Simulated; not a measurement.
# The crystal structure of CuI

CuI, trigonal, space group P3̄m1 (No. 164); a = 4.007 Å and c = 7.017 Å. Cell and atoms were relaxed with LDA.

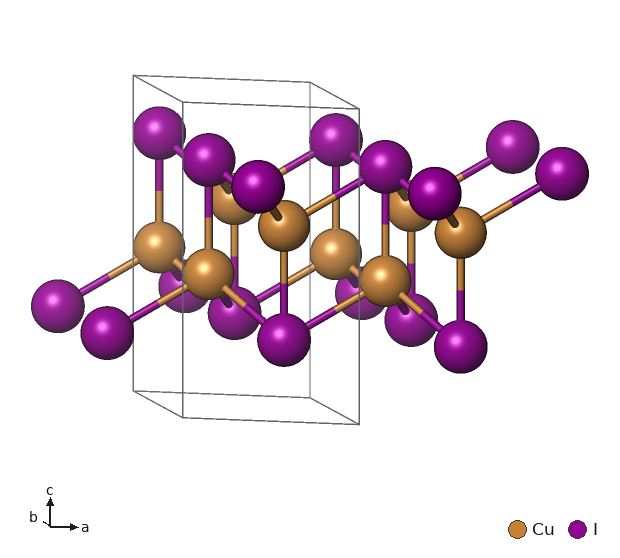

Thin lines mark the conventional cell. Atoms beyond the cell are drawn where they complete the neighbours of those inside.

**By how many I atoms is Cu surrounded, and in which shape?** Four I, at the corners of a distorted tetrahedron, 2.54–2.61 Å away.

**And seen from I: to which atoms is it bound?** To four Cu.

**Which formula do these two numbers give?** Each Cu has 4 bonds to I and each I has 4 to Cu, so there is 4/4 = 1 I for each Cu: CuI.

Measured cost: 7.2 s on 2 threads of Intel Xeon Platinum 8488C (Sapphire Rapids), shared host (cell relaxation, LDA, CuI, 4 atoms, k-mesh 9×9×4, cutoff 420 eV).
